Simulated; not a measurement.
**Geometry relaxation, with input and output: Cu**

Cu (Fm-3m, 1 atom in the cell), computed with DFT LDA, scalar-relativistic, plane waves, PAW, PAW set soft_1, no spin polarisation.

The structure derives from an entry of the Crystallography Open Database. Figures and captions count atoms from 1; the log counts them from 0 in places.

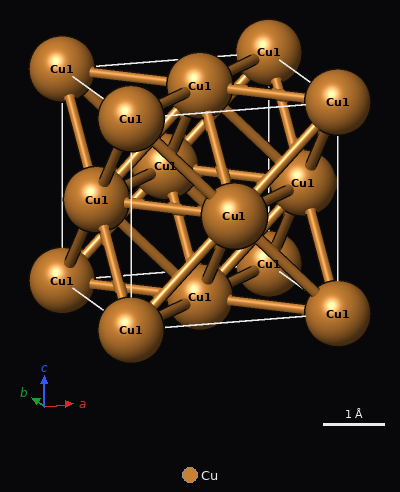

Figure 1. The structure as given in the input (ball-and-stick view of the cell 4 times as large as that of the calculation, set on its symmetry axes, seen slightly off an axis; atoms are numbered from 1 in the order of the input). An atom can appear more than once, as a periodic image. Near neighbours in the periodic cell (some may lie outside the picture): Cu has 12 Cu at 2.56 Å.

**The input**
```yaml
crystal:
  lattice:
    - [0.0, 1.8075, 1.8075]
    - [1.8075, 0.0, 1.8075]
    - [1.8075, 1.8075, 0.0]
  atoms:
    - { symbol: Cu, position: [0.0, 0.0, 0.0] }
basis:
  ecutwfc: 420
kpoints:
  mp_grid: { grid: [10, 10, 10] }
hamiltonian:
  xc: lda
  pseudopotentials: { kind: paw, paw: { folder: soft_1 } }
scf:
  occupations: { method: gaussian, width: 0.1 }
output:
  forces: true
  stress: true
  eigenvalues: true
relax:
  adjacent_minimum: "off"
  f_tol: 0.05
  max_steps: 80
  cell: { stress_tol: 0.5 }
```

Launch command:
```bash
dft run input.yaml --threads 4 --pin off --max-ram 12288MiB --backend cpu --events-out ev --progress --plain --runs-dir out
```

**Log**
```
Warning: [file] the record states the generating functional pbe (its physics header spells it `PBE`), which answers neither for hamiltonian.xc's functional nor for the lda family's — results may be inconsistent (PPs are generated against a specific XC)
Engine: dft, aarch64-unknown-linux-gnu
Pseudopotentials: kind: paw
Pseudopotential: Cu, paw, valence charge 19, recommended cutoff 420 eV (normal), [file]
Functional definition: SPW92
  exchange = slater_x
  correlation = pw_c
Crystal: 1 atoms, lattice volume = 11.810 Å³
Basis set: ecut = 420 eV, 259 PW (Γ)
Bands: 14, of which v1, the nominal top of the filled ones, is band 10 counted from 1 (9 counted from 0)
Symmetry: 48 space group operations
Space group: Fm-3m (ITA 225), of the structure as read, at distance tolerance 2.3e-5 Å
k-points: 47 of 1000
Non-local potential: Cu, projectors of the file, l = 0: 3, l = 1: 2, l = 2: 3, l = 3: 1
PAW form: soft (Blöchl's): semilocal exchange-correlation on the pseudo side does not see the compensation charge
PAW frozen core: Cu, regenerated for the run's functional, and the local potential with it (the file was generated under x = pbe(κ = 0.804, μ = 0.2195149727645171), c = pbe(β = 0.06672455060314922))
PAW one-centre angular grid: Cu, 590 points (default); XC on 64 Gauss nodes
Initial density: superposition of atomic densities (chi_scale 0.1, normalization cell)
Initial wavefunctions: pseudopotential atomic-orbital guess
Functional: x = slater, c = lda
SCF iter   1: F=—  HF=-6556.817538 eV  |F-HF|=—  |Δ(HF+E_count)|=         —  Δρ=3.00e-1  dr2=6.22e0  ethr=3.10e-3  ⟨swp⟩=5.0  Hψ=3154  notcnv=0
preconditioner: auto → none  [metal: Δε(μ)=0.063 eV  Ē_g=15.720 eV  σ=0.100 eV  W_gap=0.33  n_scr=0 (ndim 8)  ℏωp=35.8 eV  f_vac=0.000  D(μ)=0.90/eV (n_scr^D=14)]
SCF iter   2: F=—  HF=-6555.690547 eV  |F-HF|=—  |Δ(HF+E_count)|=    1.13e0  Δρ=3.25e-2  dr2=9.25e-2  ethr=3.10e-3  ⟨swp⟩=2.4  Hψ=1560  notcnv=0  defer=14
SCF iter   3: F=—  HF=-6555.672406 eV  |F-HF|=—  |Δ(HF+E_count)|=   1.81e-2  Δρ=1.74e-2  dr2=2.41e-2  ethr=4.87e-4  ⟨swp⟩=1.2  Hψ=936  notcnv=0  defer=14
SCF iter   4: F=—  HF=-6555.669428 eV  |F-HF|=—  |Δ(HF+E_count)|=   2.98e-3  Δρ=8.78e-4  dr2=3.13e-5  ethr=1.27e-4  ⟨swp⟩=1.0  Hψ=640  notcnv=0  defer=14
SCF iter   5: F=—  HF=-6555.669456 eV  |F-HF|=—  |Δ(HF+E_count)|=   2.78e-5  Δρ=7.87e-5  dr2=1.19e-7  ethr=1.65e-7  ⟨swp⟩=2.1  Hψ=894  notcnv=0  defer=14
SCF iter   6: F=-6555.669457 eV  HF=-6555.669457 eV  |F-HF|=3.20e-8  |Δ(HF+E_count)|=   4.52e-7  Δρ=2.34e-5  dr2=4.19e-8  ethr=5.26e-10  ⟨swp⟩=6.6  Hψ=2877  notcnv=0
SCF 1 converged in 6 iterations: F = -6555.669457 eV  dr2 = 4.19e-8
  greatest PAW one-centre occupation: 1.000 electrons in one spin orbital (limit 2), on the Cu atom at site 0 (counted from 0), in its partial waves of l = 0
relax step   1: F+E_penalty+E_count = -6555.66945659 eV  Δ(F+E_penalty+E_count) = +0.000e0 eV  max|allowed force component| = 0.000e0 eV/Å  Δτ_max = 0.0000 Å  P = -12.392 GPa  Ω = 11.810 Å³  (6 SCF iters, dr2 threshold 1.00e-7 eV, accepted)
Crystal: 1 atoms, lattice volume = 11.315 Å³
Basis set: ecut = 420 eV, 229 PW (Γ)
Initial density: handed on by an earlier stage of this run
Initial wavefunctions: those handed on with the density
iter 1 solved again at ethr=1.19e-4 eV; its pass at ethr=3.10e-3 eV (dr2=2.27e-2 eV) is discarded
SCF iter   1: F=—  HF=-6555.704300 eV  |F-HF|=—  |Δ(HF+E_count)|=         —  Δρ=1.81e-2  dr2=2.27e-2  ethr=1.19e-4  ⟨swp⟩=1.0  Hψ=4271  notcnv=0
preconditioner: auto → none  [insulator: Δε(μ)=0.304 eV  Ē_g=17.512 eV  σ=0.100 eV  W_gap=0.82  n_scr=0 (ndim 8)  ℏωp=36.6 eV  f_vac=0.000  D(μ)=0.72/eV (n_scr^D=8)  ε∞_Penn≈5.4]
SCF iter   2: F=—  HF=-6555.699644 eV  |F-HF|=—  |Δ(HF+E_count)|=   4.66e-3  Δρ=1.84e-3  dr2=9.43e-5  ethr=1.19e-4  ⟨swp⟩=2.3  Hψ=904  notcnv=0
SCF iter   3: F=—  HF=-6555.699464 eV  |F-HF|=—  |Δ(HF+E_count)|=   1.80e-4  Δρ=7.90e-4  dr2=5.58e-5  ethr=4.97e-7  ⟨swp⟩=2.0  Hψ=1196  notcnv=0
SCF iter   4: F=—  HF=-6555.699459 eV  |F-HF|=—  |Δ(HF+E_count)|=   5.19e-6  Δρ=3.42e-4  dr2=9.97e-6  ethr=2.94e-7  ⟨swp⟩=2.0  Hψ=867  notcnv=0
SCF iter   5: F=—  HF=-6555.699462 eV  |F-HF|=—  |Δ(HF+E_count)|=   3.02e-6  Δρ=9.07e-5  dr2=6.92e-7  ethr=5.25e-8  ⟨swp⟩=2.0  Hψ=900  notcnv=0
SCF iter   6: F=-6555.699462 eV  HF=-6555.699462 eV  |F-HF|=8.51e-9  |Δ(HF+E_count)|=   2.19e-7  Δρ=1.22e-5  dr2=1.27e-8  ethr=5.26e-10  ⟨swp⟩=4.9  Hψ=2778  notcnv=0
SCF 2 converged in 6 iterations: F = -6555.699462 eV  dr2 = 1.27e-8
relax step   2: F+E_penalty+E_count = -6555.69946178 eV  Δ(F+E_penalty+E_count) = -3.001e-2 eV  max|allowed force component| = 0.000e0 eV/Å  Δτ_max = 0.0000 Å  P = -6.558 GPa  Ω = 11.315 Å³  energy of the carried Pulay correction = +2.934e-4 eV  (6 SCF iters, dr2 threshold 1.00e-7 eV, accepted)
Crystal: 1 atoms, lattice volume = 10.806 Å³
Basis set: ecut = 420 eV, 181 PW (Γ)
iter 1 solved again at ethr=1.25e-4 eV; its pass at ethr=3.10e-3 eV (dr2=2.37e-2 eV) is discarded
SCF iter   1: F=—  HF=-6555.713841 eV  |F-HF|=—  |Δ(HF+E_count)|=         —  Δρ=1.89e-2  dr2=2.38e-2  ethr=1.25e-4  ⟨swp⟩=1.0  Hψ=4309  notcnv=0
preconditioner: auto → none  [insulator: Δε(μ)=0.307 eV  Ē_g=18.085 eV  σ=0.100 eV  W_gap=0.75  n_scr=0 (ndim 8)  ℏωp=37.5 eV  f_vac=0.000  D(μ)=0.70/eV (n_scr^D=8)  ε∞_Penn≈5.3]
SCF iter   2: F=—  HF=-6555.715930 eV  |F-HF|=—  |Δ(HF+E_count)|=   2.09e-3  Δρ=2.25e-2  dr2=2.66e-2  ethr=1.25e-4  ⟨swp⟩=2.1  Hψ=1153  notcnv=0
SCF iter   3: F=—  HF=-6555.708611 eV  |F-HF|=—  |Δ(HF+E_count)|=   7.32e-3  Δρ=2.42e-3  dr2=1.54e-4  ethr=1.25e-4  ⟨swp⟩=1.9  Hψ=1008  notcnv=0
SCF iter   4: F=—  HF=-6555.708547 eV  |F-HF|=—  |Δ(HF+E_count)|=   6.43e-5  Δρ=8.79e-4  dr2=1.80e-5  ethr=8.11e-7  ⟨swp⟩=2.0  Hψ=1132  notcnv=0
SCF iter   5: F=—  HF=-6555.708596 eV  |F-HF|=—  |Δ(HF+E_count)|=   4.91e-5  Δρ=2.10e-4  dr2=1.46e-6  ethr=9.46e-8  ⟨swp⟩=2.0  Hψ=919  notcnv=0
SCF iter   6: F=-6555.708596 eV  HF=-6555.708596 eV  |F-HF|=3.90e-9  |Δ(HF+E_count)|=   3.68e-7  Δρ=9.35e-6  dr2=5.17e-9  ethr=5.26e-10  ⟨swp⟩=3.1  Hψ=2403  notcnv=0
SCF 3 converged in 6 iterations: F = -6555.708596 eV  dr2 = 5.17e-9
relax step   3: F+E_penalty+E_count = -6555.70859572 eV  Δ(F+E_penalty+E_count) = -9.134e-3 eV  max|allowed force component| = 0.000e0 eV/Å  Δτ_max = 0.0000 Å  P = +1.387 GPa  Ω = 10.806 Å³  energy of the carried Pulay correction = +6.085e-4 eV  (6 SCF iters, dr2 threshold 1.00e-7 eV, accepted)
Crystal: 1 atoms, lattice volume = 10.891 Å³
iter 1 solved again at ethr=3.84e-6 eV; its pass at ethr=3.10e-3 eV (dr2=7.30e-4 eV) is discarded
SCF iter   1: F=—  HF=-6555.709034 eV  |F-HF|=—  |Δ(HF+E_count)|=         —  Δρ=3.25e-3  dr2=7.14e-4  ethr=3.84e-6  ⟨swp⟩=1.0  Hψ=3619  notcnv=0
preconditioner: auto → none  [insulator: Δε(μ)=0.318 eV  Ē_g=18.109 eV  σ=0.100 eV  W_gap=0.80  n_scr=0 (ndim 8)  ℏωp=37.3 eV  f_vac=0.000  D(μ)=0.71/eV (n_scr^D=8)  ε∞_Penn≈5.2]
SCF iter   2: F=—  HF=-6555.709103 eV  |F-HF|=—  |Δ(HF+E_count)|=   6.92e-5  Δρ=3.94e-3  dr2=8.26e-4  ethr=3.76e-6  ⟨swp⟩=2.1  Hψ=949  notcnv=0
SCF iter   3: F=—  HF=-6555.708880 eV  |F-HF|=—  |Δ(HF+E_count)|=   2.23e-4  Δρ=4.90e-4  dr2=6.99e-6  ethr=3.76e-6  ⟨swp⟩=2.3  Hψ=862  notcnv=0
SCF iter   4: F=—  HF=-6555.708877 eV  |F-HF|=—  |Δ(HF+E_count)|=   2.62e-6  Δρ=1.60e-4  dr2=6.11e-7  ethr=3.68e-8  ⟨swp⟩=2.0  Hψ=1068  notcnv=0
SCF iter   5: F=-6555.708879 eV  HF=-6555.708879 eV  |F-HF|=3.79e-8  |Δ(HF+E_count)|=   1.65e-6  Δρ=3.15e-5  dr2=3.80e-8  ethr=5.26e-10  ⟨swp⟩=5.0  Hψ=3031  notcnv=0
SCF 4 converged in 5 iterations: F = -6555.708879 eV  dr2 = 3.80e-8
relax step   4: F+E_penalty+E_count = -6555.70887905 eV  Δ(F+E_penalty+E_count) = -2.833e-4 eV  max|allowed force component| = 0.000e0 eV/Å  Δτ_max = 0.0000 Å  P = -0.112 GPa  Ω = 10.891 Å³  energy of the carried Pulay correction = +5.546e-4 eV  (5 SCF iters, dr2 threshold 1.00e-7 eV, accepted)
Initial wavefunctions: pseudopotential atomic-orbital guess (no wavefunctions were taken with the density)
iter 1 solved again at ethr=1.43e-9 eV; its pass at ethr=3.10e-3 eV (dr2=2.72e-7 eV) is discarded
SCF iter   1: F=—  HF=-6555.708327 eV  |F-HF|=—  |Δ(HF+E_count)|=         —  Δρ=1.48e-4  dr2=2.83e-7  ethr=1.43e-9  ⟨swp⟩=3.2  Hψ=5276  notcnv=0
preconditioner: auto → none  [insulator: Δε(μ)=0.324 eV  Ē_g=18.092 eV  σ=0.100 eV  W_gap=0.82  n_scr=0 (ndim 8)  ℏωp=37.3 eV  f_vac=0.000  D(μ)=0.72/eV (n_scr^D=8)  ε∞_Penn≈5.3]
SCF iter   2: F=—  HF=-6555.708327 eV  |F-HF|=—  |Δ(HF+E_count)|=   4.47e-7  Δρ=1.37e-4  dr2=1.19e-6  ethr=1.43e-9  ⟨swp⟩=2.0  Hψ=1108  notcnv=0
SCF iter   3: F=—  HF=-6555.708328 eV  |F-HF|=—  |Δ(HF+E_count)|=   4.41e-7  Δρ=1.72e-4  dr2=1.50e-6  ethr=1.43e-9  ⟨swp⟩=2.0  Hψ=1110  notcnv=0
SCF iter   4: F=-6555.708327 eV  HF=-6555.708327 eV  |F-HF|=4.91e-11  |Δ(HF+E_count)|=   4.57e-7  Δρ=4.87e-6  dr2=4.25e-10  ethr=5.26e-12  ⟨swp⟩=3.1  Hψ=2896  notcnv=0
SCF 5 converged in 4 iterations: F = -6555.708327 eV  dr2 = 4.25e-10
relax step   5: F+E_penalty+E_count = -6555.70832742 eV  Δ(F+E_penalty+E_count) = +5.516e-4 eV  max|allowed force component| = 0.000e0 eV/Å  Δτ_max = 0.0000 Å  P = -0.113 GPa  Ω = 10.891 Å³  stress off target by 1.13e-1 GPa  SCF on the basis re-selected at this cell (its energy is not comparable with the rows above)  (4 SCF iters)
```

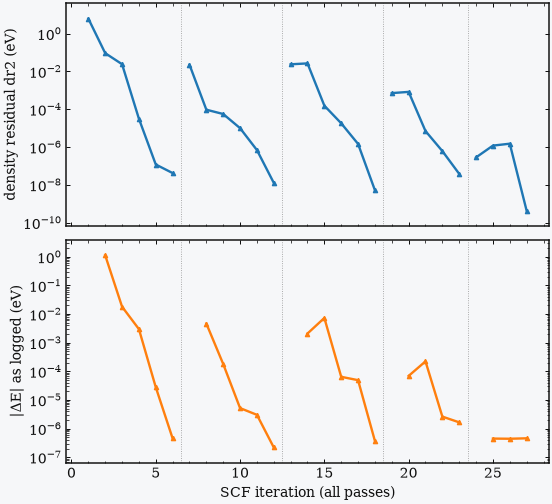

Figure 2. Convergence of the self-consistent field: density residual dr2 and size of the energy change against the SCF iteration. The dotted lines part the SCF passes of the relaxation: geometry steps, rejected trials and re-solves on a re-selected basis. The 5 passes take 4 to 6 iterations each, 27 in all.

```
basis re-selected at this cell: Δ(F+E_penalty+E_count) = +5.516e-4 eV, ΔP = -0.001 GPa vs the last step (what re-selecting the basis moved, of the pressure what is left beyond the Pulay correction that the steps carried, after the strain that the cell walked since its last selection, with what the two solves' SCF thresholds leave and, on support functions, any second-order correction that the steps lacked; it is no measure of the basis error at this ecutwfc). This SCF's stress stands 1.13e-1 GPa from its target on what of the cell is left free (relax.cell.stress_tol is 5.00e-1 GPa) and its largest allowed force component is 0.00e0 eV/Å (relax.f_tol is 5.00e-2 eV/Å): within both
SCF converged after 4 iterations
Free energy (F): -6555.708327 eV
Harris-Foulkes:  -6555.708327 eV  (|F-HF|=4.91e-11)
Internal energy: -6555.704752 eV  (E = F + TS)
E sigma→0 (E₀):  -6555.706539 eV
Entropy (-TS):   -0.003576 eV (-3.576 meV/atom)
Fermi energy:    17.558297 eV
--- Per-component energies (eV) ---
  E_band       = -342.887951
  E_kinetic    = 264.227837
  E_local      = -4355.073557  (includes V_loc(G=0)·N_el)
  E_nonlocal   = 892.303113
  E_hartree    = 1843.635803
  E_xc         = -69.665135
  E_vxc        = -90.315167  (∫ρ·V_xc dr)
  E_paw        = -1744.893231  (= ΣΔE_a)
  E_vpaw       = -741.302817  (= ΣTr[D̂ρ^β])
  E_aug_tail   = 0.001054  (compensation charges beyond the density's cutoff)
  E_ewald      = -3386.690296
  E_core_change = 0.449661  (= ΣΔE_core)
  E_smearing   = -0.003576  (= −TS)
  E_closure    = -0.000000  (closes the sum)
  Σ components = -6555.708327   (vs F -6555.708327, Δ=0.00e0)
--- Forces (eV/Å), atoms counted from 1 ---
  atom   1  Cu    -0.00000000     0.00000000     0.00000000
  max |Σ_I F_I| component: 9.20e-31 eV/Å
--- Stress (GPa, compression-positive) ---
       -0.112839       0.000000       0.000000
        0.000000      -0.112839       0.000000
        0.000000       0.000000      -0.112839
  P = ⅓ Tr σ = -0.1128 GPa (-1.128 kbar)
--- Band table (eV; the first three rows and the last of 47) ---
  k-point 0: bands = ["-94.2843", "-52.0145", "-52.0145", "-52.0145", "7.6372", "14.3653", "14.3653", "14.3653", "15.3264", "15.3264", "41.0572", "44.0228", "44.0228", "44.0228"]
  k-point 1: bands = ["-94.2824", "-52.0289", "-52.0166", "-52.0166", "8.0209", "14.2801", "14.4392", "14.4392", "15.2998", "15.2998", "38.6357", "41.9366", "43.1140", "43.1140"]
  k-point 2: bands = ["-94.2770", "-52.0666", "-52.0222", "-52.0222", "9.1184", "14.1083", "14.5509", "14.5509", "15.3227", "15.3227", "33.3517", "41.3911", "41.9826", "41.9826"]
  k-point 46: bands = ["-94.2557", "-52.1280", "-52.1014", "-52.0726", "12.9913", "13.4097", "14.2344", "15.3648", "16.1380", "22.7325", "25.6969", "26.1177", "27.6194", "44.1625"]
--- Relaxed structure (4 steps of the walk, 4 accepted, 1 SCFs on fresh bases) ---
  F+E_penalty+E_count = -6555.70832742 eV   max|allowed force component| = 0.000e0 eV/Å   (the final SCF, on the basis selected at the relaxed cell)
  cell:  # Å, volume = 10.8913 Å³
    - [-3.85337509987729e-34, 1.7593401034499445, 1.7593401034499445]
    - [1.7593401034499445, -6.401061116325086e-34, 1.7593401034499445]
    - [1.7593401034499445, 1.7593401034499445, -7.260905146876216e-34]
  atoms:
    - { symbol: Cu, position: [0.0, 0.0, 0.0] }
```

**Trajectory as extended XYZ (Å, eV, eV/Å), 5 frames, from step=1 to step=5**
```
1
Lattice="0.0000 1.8075 1.8075 1.8075 0.0000 1.8075 1.8075 1.8075 0.0000" Properties=species:S:1:pos:R:3:forces:R:3 step=1 energy=-6555.66946 pressure_GPa=-12.39
Cu    0.0000    0.0000    0.0000    0.0000   0.0000   0.0000
1
Lattice="0.0000 1.7819 1.7819 1.7819 0.0000 1.7819 1.7819 1.7819 0.0000" Properties=species:S:1:pos:R:3:forces:R:3 step=2 energy=-6555.69946 pressure_GPa=-6.56
Cu    0.0000    0.0000    0.0000    0.0000   0.0000   0.0000
1
Lattice="0.0000 1.7547 1.7547 1.7547 0.0000 1.7547 1.7547 1.7547 0.0000" Properties=species:S:1:pos:R:3:forces:R:3 step=3 energy=-6555.70860 pressure_GPa=1.39
Cu    0.0000    0.0000    0.0000    0.0000   0.0000   0.0000
1
Lattice="0.0000 1.7593 1.7593 1.7593 0.0000 1.7593 1.7593 1.7593 0.0000" Properties=species:S:1:pos:R:3:forces:R:3 step=4 energy=-6555.70888 pressure_GPa=-0.11
Cu    0.0000    0.0000    0.0000    0.0000   0.0000   0.0000
1
Lattice="0.0000 1.7593 1.7593 1.7593 0.0000 1.7593 1.7593 1.7593 0.0000" Properties=species:S:1:pos:R:3:forces:R:3 step=5 energy=-6555.70833 pressure_GPa=-0.11
Cu    0.0000    0.0000    0.0000    0.0000   0.0000   0.0000
```

**Key numbers**

| quantity | value |
| --- | --- |
| outcome | converged |
| space group (tolerance 0.01 Å) | Fm-3m (225) |
| electrons treated | 19 |
| free energy | −6555.7083 eV |
| Fermi energy | 17.558 eV |
| gap on the k-point mesh | none (metallic) |
| pressure | −0.11 GPa |
| final volume | 10.89 Å³ |
| largest force (length of the vector) at the end | under 0.001 eV/Å |
| final cell | a = 2.488 Å, b = 2.488 Å, c = 2.488 Å, α = 60.00°, β = 60.00°, γ = 60.00° |
| hardware | 4 threads of Arm Neoverse N1, 98 GiB of memory available, shared host |
| wall time | 2.4 s (CPU time 6.2 s) |
| peak memory | 0.27 GiB |

Warnings of the run: the PAW datasets were made with another functional.
